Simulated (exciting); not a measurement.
# The Ag L₃ absorption edge of AgI, electron and core hole interacting

AgI in the cubic space group F4̄3m, with a = 6.473 Å. The absorbing Ag atom has four I at 2.80 Å as nearest neighbours. The Ag L₃ edge comes from the Bethe–Salpeter equation on PBE bands in exciting, an all-electron program, with 25 empty bands on 4 × 4 × 4 k-points and a Lorentzian half width of 1.2 eV. One curve leaves out the interaction between the excited electron and the core hole.

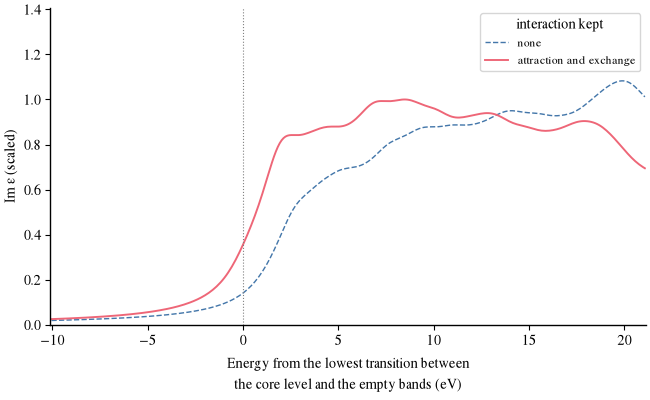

In the range drawn the curve without any interaction is highest at 19.9 eV, the one with the full interaction at 8.5 and 12.8 eV. Of the absorption drawn, the part below 3 eV rises from 8 to 15 %: the attraction between the electron and the hole moves weight down. The first bright line lies within 0.1 eV of the plot's zero. On 64 k-points such energies aren't converged. Small wiggles at higher energy come partly from the coarse mesh.

Unless a measurement is named, the values are calculated.

Measured cost of this study's runs, whether or not they are used above (exciting, PBE, LAPW, AgI, 2 atoms, k-mesh 4×4×4), on shared hosts:

| run | empty bands | hardware | runs | wall time |
| --- | --- | --- | --- | --- |
| SCF | – | 4 MPI ranks of Arm Neoverse V2 | 2 | 21 s each |
| core-level BSE | 25 | 4 MPI ranks of Arm Neoverse V2 | 1 | 15 min |
| independent-particle core spectrum, from stored matrix elements | 25 | 4 threads of Arm Neoverse V2 | 1 | 1.5 s |

Each time is that of one step. Some steps read the files of earlier runs, which need not all be listed here.
